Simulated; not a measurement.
# Geometry relaxation of SiC (part 1 of 2)

SiC (4 atoms in the cell), computed with DFT PBE, scalar-relativistic, plane waves, PAW, no spin polarisation.

The structure derives from an entry of the Crystallography Open Database. It belongs to a series of runs on one base structure; here: all atoms moved at random, sigma 0.02 A a component, cell strained at random, sigma 0.1; relaxed back. Figures and captions count atoms from 1; the log counts them from 0 in places.

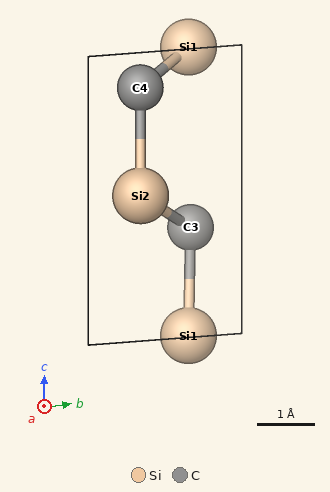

Fig. 1: The structure as given in the input (ball-and-stick view of the cell of the calculation, along the a axis; atoms are numbered from 1 in the order of the input). An atom can appear more than once, as a periodic image. Near neighbours in the periodic cell (some may lie outside the picture): Si has 4 C at 1.92 to 2.00 Å; C has 4 Si at 1.92 to 2.00 Å.

## Input
```yaml
crystal:
  lattice:
    - [3.2820514453, -0.0303298471, -0.0075488966]
    - [-1.6672921407, 2.7499235614, 0.1074662627]
    - [-0.0123887954, 0.1964985922, 5.1334898056]
  atoms:
    - { symbol: Si, position: [0.3285394543, 0.6533882057, 0.0065938036] }
    - { symbol: Si, position: [0.6618099257, 0.3409842485, 0.503981111] }
    - { symbol: C, position: [0.3389611014, 0.6667949933, 0.3809298535] }
    - { symbol: C, position: [0.6706895186, 0.3388325525, 0.8784952319] }
basis:
  ecutwfc: 420
kpoints:
  mp_grid: { grid: [12, 12, 4] }
hamiltonian:
  xc: pbe
scf:
  occupations: { method: gaussian, width: 0.05 }
output:
  forces: true
  stress: true
  eigenvalues: true
  write_density: true
  write_potential: true
  elf: true
  volumetric_format: npy
relax:
  adjacent_minimum: "off"
  f_tol: 0.01
  max_steps: 80
  cell: { stress_tol: 0.1 }
```

Machine: 2 threads of Intel Xeon (Granite Rapids), 192 GiB of memory available, shared host.

Launch command:
```bash
dft run input.yaml --threads 2 --pin off --max-ram 5120MiB --backend cpu --events-out ev --progress --plain --runs-dir out
```

## Log
```
Engine: dft, x86_64-unknown-linux-gnu
Pseudopotentials: kind: paw
Pseudopotential: Si, paw, valence charge 4, recommended cutoff 420 eV (normal), Si.paw
Pseudopotential: C, paw, valence charge 4, recommended cutoff 420 eV (normal), C.paw
Functional definition: PBE
  parameter kappa = 0.804
  parameter beta = 0.06672455060314922
  exchange = pbe_x(kappa = kappa, mu = beta*pi^2/3)
  correlation = pbe_c(beta = beta)
Crystal: 4 atoms, lattice volume = 46.005 Å³
Basis set: ecut = 420 eV, 911 PW (Γ), exchange–correlation on 48×48×72 points (8 copies of the dense FFT grid, shifted against one another)
Bands: 12, of which v1, the nominal top of the filled ones, is band 8 counted from 1 (7 counted from 0)
Symmetry: 1 space group operations
Space group: P1 (ITA 1), of the structure as read, at distance tolerance 3.6e-5 Å
k-points: 292 of 576 (time reversal used)
Non-local potential: Si, projectors of the file, l = 0: 2, l = 1: 2, l = 2: 2
Non-local potential: C, projectors of the file, l = 0: 2, l = 1: 2, l = 2: 1
PAW form: soft (Blöchl's): semilocal exchange-correlation on the pseudo side does not see the compensation charge
PAW one-centre angular grid: Si, 110 points (default); XC on 64 Gauss nodes
PAW one-centre angular grid: C, 110 points (default); XC on 64 Gauss nodes
Initial density: superposition of atomic densities (neutral atoms: chi_scale 0, normalization atom), corrected by the library's trained network
Initial wavefunctions: pseudopotential atomic-orbital guess
Functional: x = pbe(κ = 0.804, μ = 0.2195149727645171), c = pbe(β = 0.06672455060314922)
SCF iter   1: F=—  HF=-1773.870432 eV  |F-HF|=—  |Δ(HF+E_count)|=         —  Δρ=2.98e-3  dr2=4.59e-3  ethr=1.77e-3  ⟨swp⟩=5.2  Hψ=22978  notcnv=0
preconditioner: auto → none  [insulator: Δε(μ)=1.462 eV  Ē_g=11.076 eV  σ=0.050 eV  W_gap=1.00  n_scr=6 (ndim 8)  ℏωp=21.9 eV  f_vac=0.000  D(μ)=0.00/eV (n_scr^D=0)  ε∞_Penn≈4.9]
SCF iter   2: F=—  HF=-1773.870063 eV  |F-HF|=—  |Δ(HF+E_count)|=   3.69e-4  Δρ=1.19e-3  dr2=5.07e-4  ethr=2.87e-5  ⟨swp⟩=2.8  Hψ=8322  notcnv=0
SCF iter   3: F=—  HF=-1773.870013 eV  |F-HF|=—  |Δ(HF+E_count)|=   4.97e-5  Δρ=4.82e-4  dr2=5.12e-5  ethr=3.17e-6  ⟨swp⟩=2.0  Hψ=5296  notcnv=0
SCF iter   4: F=—  HF=-1773.870013 eV  |F-HF|=—  |Δ(HF+E_count)|=   7.57e-8  Δρ=1.49e-4  dr2=1.48e-5  ethr=3.20e-7  ⟨swp⟩=2.0  Hψ=5663  notcnv=0
SCF iter   5: F=—  HF=-1773.870011 eV  |F-HF|=—  |Δ(HF+E_count)|=   1.74e-6  Δρ=4.41e-5  dr2=5.03e-7  ethr=9.25e-8  ⟨swp⟩=2.2  Hψ=5008  notcnv=0
SCF iter   6: F=-1773.870012 eV  HF=-1773.870012 eV  |F-HF|=1.60e-8  |Δ(HF+E_count)|=   5.89e-7  Δρ=8.96e-6  dr2=3.76e-8  ethr=6.25e-10  ⟨swp⟩=9.9  Hψ=27231  notcnv=0
SCF 1 converged in 6 iterations: F = -1773.870012 eV  dr2 = 3.76e-8
  greatest PAW one-centre occupation: 0.635 electrons in one spin orbital (limit 2), on the C atom at site 2 (counted from 0), in its partial waves of l = 0
relax step   1: F+E_penalty+E_count = -1773.87001177 eV  Δ(F+E_penalty+E_count) = +0.000e0 eV  max|allowed force component| = 6.494e-1 eV/Å  Δτ_max = 0.0000 Å  P = -16.003 GPa  Ω = 46.005 Å³  (6 SCF iters, dr2 threshold 1.00e-7 eV, accepted)
Crystal: 4 atoms, lattice volume = 44.003 Å³
Basis set: ecut = 420 eV, 857 PW (Γ), exchange–correlation on 48×48×72 points (8 copies of the dense FFT grid, shifted against one another)
Initial density: handed on by an earlier stage of this run
Initial wavefunctions: those handed on with the density
iter 1 solved again at ethr=5.15e-4 eV; its pass at ethr=3.10e-3 eV (dr2=8.25e-2 eV) is discarded
SCF iter   1: F=—  HF=-1774.257509 eV  |F-HF|=—  |Δ(HF+E_count)|=         —  Δρ=1.33e-2  dr2=8.51e-2  ethr=5.15e-4  ⟨swp⟩=1.0  Hψ=26719  notcnv=0
preconditioner: auto → none  [insulator: Δε(μ)=2.382 eV  Ē_g=11.532 eV  σ=0.050 eV  W_gap=1.00  n_scr=4 (ndim 8)  ℏωp=22.4 eV  f_vac=0.000  D(μ)=0.00/eV (n_scr^D=0)  ε∞_Penn≈4.8]
SCF iter   2: F=—  HF=-1774.235072 eV  |F-HF|=—  |Δ(HF+E_count)|=   2.24e-2  Δρ=4.75e-3  dr2=7.15e-3  ethr=5.15e-4  ⟨swp⟩=2.1  Hψ=6792  notcnv=0
SCF iter   3: F=—  HF=-1774.233882 eV  |F-HF|=—  |Δ(HF+E_count)|=   1.19e-3  Δρ=1.98e-3  dr2=1.05e-3  ethr=4.47e-5  ⟨swp⟩=2.4  Hψ=5599  notcnv=0
SCF iter   4: F=—  HF=-1774.233994 eV  |F-HF|=—  |Δ(HF+E_count)|=   1.11e-4  Δρ=8.60e-4  dr2=2.21e-4  ethr=6.58e-6  ⟨swp⟩=1.0  Hψ=3528  notcnv=0
SCF iter   5: F=—  HF=-1774.233924 eV  |F-HF|=—  |Δ(HF+E_count)|=   6.99e-5  Δρ=2.15e-4  dr2=2.41e-5  ethr=1.38e-6  ⟨swp⟩=2.5  Hψ=5988  notcnv=0
SCF iter   6: F=-1774.233923 eV  HF=-1774.233922 eV  |F-HF|=2.44e-7  |Δ(HF+E_count)|=   1.17e-6  Δρ=3.77e-5  dr2=3.04e-7  ethr=2.50e-9  ⟨swp⟩=8.9  Hψ=29668  notcnv=0
SCF 2 converged in 6 iterations: F = -1774.233923 eV  dr2 = 3.04e-7
  greatest PAW one-centre occupation: 0.639 electrons in one spin orbital (limit 2), on the C atom at site 3 (counted from 0), in its partial waves of l = 0
relax step   2: F+E_penalty+E_count = -1774.23392274 eV  Δ(F+E_penalty+E_count) = -3.639e-1 eV  max|allowed force component| = 4.402e-1 eV/Å  Δτ_max = 0.0469 Å  P = -8.878 GPa  Ω = 44.003 Å³  energy of the carried Pulay correction = +3.233e-3 eV  (6 SCF iters, dr2 threshold 4.00e-7 eV, accepted)
Crystal: 4 atoms, lattice volume = 41.992 Å³
Basis set: ecut = 420 eV, 809 PW (Γ), exchange–correlation on 48×48×72 points (8 copies of the dense FFT grid, shifted against one another)
iter 1 solved again at ethr=4.37e-4 eV; its pass at ethr=3.10e-3 eV (dr2=6.99e-2 eV) is discarded
SCF iter   1: F=—  HF=-1774.335058 eV  |F-HF|=—  |Δ(HF+E_count)|=         —  Δρ=1.19e-2  dr2=7.13e-2  ethr=4.37e-4  ⟨swp⟩=1.0  Hψ=25906  notcnv=0
preconditioner: auto → none  [insulator: Δε(μ)=2.482 eV  Ē_g=11.876 eV  σ=0.050 eV  W_gap=1.00  n_scr=2 (ndim 8)  ℏωp=22.9 eV  f_vac=0.000  D(μ)=0.00/eV (n_scr^D=0)  ε∞_Penn≈4.7]
SCF iter   2: F=—  HF=-1774.313653 eV  |F-HF|=—  |Δ(HF+E_count)|=   2.14e-2  Δρ=3.20e-3  dr2=3.52e-3  ethr=4.37e-4  ⟨swp⟩=2.0  Hψ=6918  notcnv=0
SCF iter   3: F=—  HF=-1774.312675 eV  |F-HF|=—  |Δ(HF+E_count)|=   9.78e-4  Δρ=1.06e-3  dr2=3.69e-4  ethr=2.20e-5  ⟨swp⟩=2.0  Hψ=5338  notcnv=0
SCF iter   4: F=—  HF=-1774.312599 eV  |F-HF|=—  |Δ(HF+E_count)|=   7.59e-5  Δρ=2.74e-4  dr2=4.89e-5  ethr=2.31e-6  ⟨swp⟩=2.4  Hψ=5931  notcnv=0
SCF iter   5: F=—  HF=-1774.312594 eV  |F-HF|=—  |Δ(HF+E_count)|=   5.16e-6  Δρ=1.06e-4  dr2=6.33e-6  ethr=3.06e-7  ⟨swp⟩=2.1  Hψ=5010  notcnv=0
SCF iter   6: F=-1774.312594 eV  HF=-1774.312594 eV  |F-HF|=6.91e-8  |Δ(HF+E_count)|=   2.38e-7  Δρ=2.80e-5  dr2=2.40e-7  ethr=2.50e-9  ⟨swp⟩=7.5  Hψ=24142  notcnv=0
SCF 3 converged in 6 iterations: F = -1774.312594 eV  dr2 = 2.40e-7
  greatest PAW one-centre occupation: 0.644 electrons in one spin orbital (limit 2), on the C atom at site 2 (counted from 0), in its partial waves of l = 0
relax step   3: F+E_penalty+E_count = -1774.31259412 eV  Δ(F+E_penalty+E_count) = -7.867e-2 eV  max|allowed force component| = 8.489e-3 eV/Å  Δτ_max = 0.0173 Å  P = +0.235 GPa  Ω = 41.992 Å³  energy of the carried Pulay correction = +6.627e-3 eV  (6 SCF iters, dr2 threshold 4.00e-7 eV, accepted)
Crystal: 4 atoms, lattice volume = 42.041 Å³
iter 1 solved again at ethr=4.26e-7 eV; its pass at ethr=3.10e-3 eV (dr2=6.81e-5 eV) is discarded
SCF iter   1: F=—  HF=-1774.312831 eV  |F-HF|=—  |Δ(HF+E_count)|=         —  Δρ=4.25e-4  dr2=7.51e-5  ethr=4.26e-7  ⟨swp⟩=2.5  Hψ=23421  notcnv=0
preconditioner: auto → none  [insulator: Δε(μ)=2.306 eV  Ē_g=11.807 eV  σ=0.050 eV  W_gap=1.00  n_scr=2 (ndim 8)  ℏωp=22.9 eV  f_vac=0.000  D(μ)=0.00/eV (n_scr^D=0)  ε∞_Penn≈4.8]
SCF iter   2: F=—  HF=-1774.312748 eV  |F-HF|=—  |Δ(HF+E_count)|=   8.23e-5  Δρ=1.40e-4  dr2=5.51e-6  ethr=4.26e-7  ⟨swp⟩=2.0  Hψ=5672  notcnv=0
SCF iter   3: F=—  HF=-1774.312747 eV  |F-HF|=—  |Δ(HF+E_count)|=   1.22e-6  Δρ=5.69e-5  dr2=7.10e-7  ethr=3.44e-8  ⟨swp⟩=2.5  Hψ=5698  notcnv=0
SCF iter   4: F=-1774.312747 eV  HF=-1774.312747 eV  |F-HF|=1.98e-8  |Δ(HF+E_count)|=   8.15e-9  Δρ=1.19e-5  dr2=5.01e-8  ethr=2.50e-9  ⟨swp⟩=9.4  Hψ=26928  notcnv=0
SCF 4 converged in 4 iterations: F = -1774.312747 eV  dr2 = 5.01e-8
  greatest PAW one-centre occupation: 0.644 electrons in one spin orbital (limit 2), on the C atom at site 3 (counted from 0), in its partial waves of l = 0
relax step   4: F+E_penalty+E_count = -1774.31274708 eV  Δ(F+E_penalty+E_count) = -1.530e-4 eV  max|allowed force component| = 1.210e-3 eV/Å  Δτ_max = 0.0008 Å  P = -0.009 GPa  Ω = 42.041 Å³  energy of the carried Pulay correction = +6.544e-3 eV  (4 SCF iters, dr2 threshold 4.00e-7 eV, accepted)
Initial wavefunctions: pseudopotential atomic-orbital guess (no wavefunctions were taken with the density)
iter 1 solved again at ethr=9.81e-8 eV; its pass at ethr=3.10e-3 eV (dr2=1.57e-5 eV) is discarded
SCF iter   1: F=—  HF=-1774.309654 eV  |F-HF|=—  |Δ(HF+E_count)|=         —  Δρ=2.94e-4  dr2=4.64e-6  ethr=9.81e-8  ⟨swp⟩=3.0  Hψ=33032  notcnv=0
preconditioner: auto → none  [insulator: Δε(μ)=2.309 eV  Ē_g=11.808 eV  σ=0.050 eV  W_gap=1.00  n_scr=2 (ndim 8)  ℏωp=22.9 eV  f_vac=0.000  D(μ)=0.00/eV (n_scr^D=0)  ε∞_Penn≈4.8]
SCF iter   2: F=—  HF=-1774.309607 eV  |F-HF|=—  |Δ(HF+E_count)|=   4.65e-5  Δρ=1.47e-4  dr2=1.06e-6  ethr=2.90e-8  ⟨swp⟩=2.7  Hψ=5929  notcnv=0
SCF iter   3: F=—  HF=-1774.309613 eV  |F-HF|=—  |Δ(HF+E_count)|=   5.65e-6  Δρ=3.53e-5  dr2=2.45e-7  ethr=6.62e-9  ⟨swp⟩=2.0  Hψ=5773  notcnv=0
SCF iter   4: F=—  HF=-1774.309613 eV  |F-HF|=—  |Δ(HF+E_count)|=   1.60e-7  Δρ=4.52e-6  dr2=1.34e-8  ethr=1.53e-9  ⟨swp⟩=2.0  Hψ=5468  notcnv=0
SCF iter   5: F=—  HF=-1774.309613 eV  |F-HF|=—  |Δ(HF+E_count)|=   1.93e-9  Δρ=2.05e-6  dr2=4.78e-10  ethr=8.34e-11  ⟨swp⟩=2.1  Hψ=4874  notcnv=0
SCF iter   6: F=-1774.309613 eV  HF=-1774.309613 eV  |F-HF|=1.16e-11  |Δ(HF+E_count)|=  7.15e-10  Δρ=3.66e-7  dr2=2.66e-11  ethr=1.00e-12  ⟨swp⟩=6.1  Hψ=16028  notcnv=0
SCF 5 converged in 6 iterations: F = -1774.309613 eV  dr2 = 2.66e-11
  greatest PAW one-centre occupation: 0.643 electrons in one spin orbital (limit 2), on the C atom at site 2 (counted from 0), in its partial waves of l = 0
relax step   5: F+E_penalty+E_count = -1774.30961311 eV  Δ(F+E_penalty+E_count) = +3.134e-3 eV  max|allowed force component| = 1.299e-3 eV/Å  Δτ_max = 0.0000 Å  P = -0.147 GPa  Ω = 42.041 Å³  stress off target by 2.12e-1 GPa  SCF on the basis re-selected at this cell (its energy is not comparable with the rows above)  (6 SCF iters)
basis re-selected at this cell: Δ(F+E_penalty+E_count) = +3.134e-3 eV, ΔP = -0.138 GPa vs the last step (what re-selecting the basis moved, of the pressure what is left beyond the Pulay correction that the steps carried, after the strain that the cell walked since its last selection, with what the two solves' SCF thresholds leave and, on support functions, any second-order correction that the steps lacked; it is no measure of the basis error at this ecutwfc). This SCF's stress stands 2.12e-1 GPa from its target on what of the cell is left free (relax.cell.stress_tol is 1.00e-1 GPa) and its largest allowed force component is 1.30e-3 eV/Å (relax.f_tol is 1.00e-2 eV/Å): not within both, so this SCF does not close the relaxation
Crystal: 4 atoms, lattice volume = 42.012 Å³
iter 1 solved again at ethr=9.77e-8 eV; its pass at ethr=3.10e-3 eV (dr2=1.56e-5 eV) is discarded
SCF iter   1: F=—  HF=-1774.309750 eV  |F-HF|=—  |Δ(HF+E_count)|=         —  Δρ=1.77e-4  dr2=1.56e-5  ethr=9.77e-8  ⟨swp⟩=1.1  Hψ=21610  notcnv=0
preconditioner: auto → none  [insulator: Δε(μ)=2.310 eV  Ē_g=11.814 eV  σ=0.050 eV  W_gap=1.00  n_scr=2 (ndim 8)  ℏωp=22.9 eV  f_vac=0.000  D(μ)=0.00/eV (n_scr^D=0)  ε∞_Penn≈4.8]
SCF iter   2: F=—  HF=-1774.309686 eV  |F-HF|=—  |Δ(HF+E_count)|=   6.43e-5  Δρ=5.05e-5  dr2=8.39e-7  ethr=9.72e-8  ⟨swp⟩=2.0  Hψ=5773  notcnv=0
SCF iter   3: F=-1774.309685 eV  HF=-1774.309685 eV  |F-HF|=1.12e-8  |Δ(HF+E_count)|=   2.12e-7  Δρ=1.87e-5  dr2=1.06e-7  ethr=6.99e-10  ⟨swp⟩=9.2  Hψ=26349  notcnv=0
SCF 6 converged in 3 iterations: F = -1774.309685 eV  dr2 = 1.06e-7
relax step   6: F+E_penalty+E_count = -1774.30968545 eV  Δ(F+E_penalty+E_count) = -7.235e-5 eV  max|allowed force component| = 2.446e-4 eV/Å  Δτ_max = 0.0002 Å  P = -0.001 GPa  Ω = 42.012 Å³  energy of the carried Pulay correction = +5.120e-5 eV  (3 SCF iters, dr2 threshold 1.12e-7 eV, accepted)
iter 1 solved again at ethr=5.00e-8 eV; its pass at ethr=3.10e-3 eV (dr2=8.00e-6 eV) is discarded
SCF iter   1: F=—  HF=-1774.309674 eV  |F-HF|=—  |Δ(HF+E_count)|=         —  Δρ=1.90e-5  dr2=1.05e-7  ethr=5.00e-8  ⟨swp⟩=3.3  Hψ=33516  notcnv=0
preconditioner: auto → none  [insulator: Δε(μ)=2.308 eV  Ē_g=11.813 eV  σ=0.050 eV  W_gap=1.00  n_scr=2 (ndim 8)  ℏωp=22.9 eV  f_vac=0.000  D(μ)=0.00/eV (n_scr^D=0)  ε∞_Penn≈4.8]
SCF iter   2: F=—  HF=-1774.309614 eV  |F-HF|=—  |Δ(HF+E_count)|=   5.91e-5  Δρ=1.00e-5  dr2=2.45e-8  ethr=6.54e-10  ⟨swp⟩=2.0  Hψ=5727  notcnv=0
SCF iter   3: F=—  HF=-1774.309614 eV  |F-HF|=—  |Δ(HF+E_count)|=   4.61e-9  Δρ=3.25e-6  dr2=5.84e-9  ethr=1.53e-10  ⟨swp⟩=2.1  Hψ=5296  notcnv=0
SCF iter   4: F=—  HF=-1774.309614 eV  |F-HF|=—  |Δ(HF+E_count)|=   1.45e-9  Δρ=8.09e-7  dr2=2.85e-10  ethr=3.65e-11  ⟨swp⟩=2.0  Hψ=5373  notcnv=0
SCF iter   5: F=-1774.309614 eV  HF=-1774.309614 eV  |F-HF|=1.61e-11  |Δ(HF+E_count)|=  2.75e-11  Δρ=4.10e-7  dr2=5.93e-11  ethr=1.00e-12  ⟨swp⟩=6.2  Hψ=15703  notcnv=0
SCF 7 converged in 5 iterations: F = -1774.309614 eV  dr2 = 5.93e-11
relax step   7: F+E_penalty+E_count = -1774.30961441 eV  Δ(F+E_penalty+E_count) = +7.104e-5 eV  max|allowed force component| = 2.959e-4 eV/Å  Δτ_max = 0.0000 Å  P = -0.002 GPa  Ω = 42.012 Å³  stress off target by 9.73e-3 GPa  SCF on the basis re-selected at this cell (its energy is not comparable with the rows above)  (5 SCF iters)
```

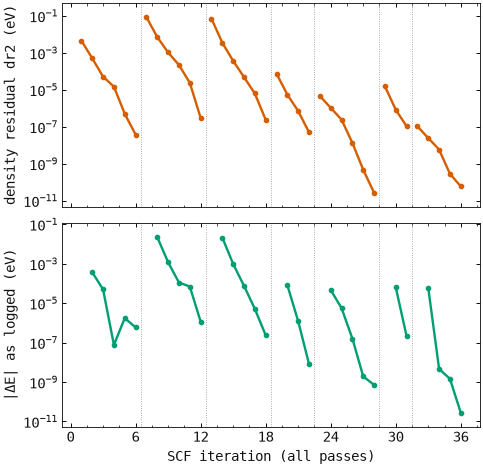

Fig. 2: Convergence of the self-consistent field: density residual dr2 and size of the energy change against the SCF iteration. The dotted lines part the SCF passes of the relaxation: geometry steps, rejected trials and re-solves on a re-selected basis. The 7 passes take 3 to 6 iterations each, 36 in all.

Run time: the PBE cell relaxation behind this (4 atoms in its input) took 32 s (wall time) on 2 threads of Intel Xeon 6975P-C (Granite Rapids). The machine was shared, so the time is rough. The program was a development build.
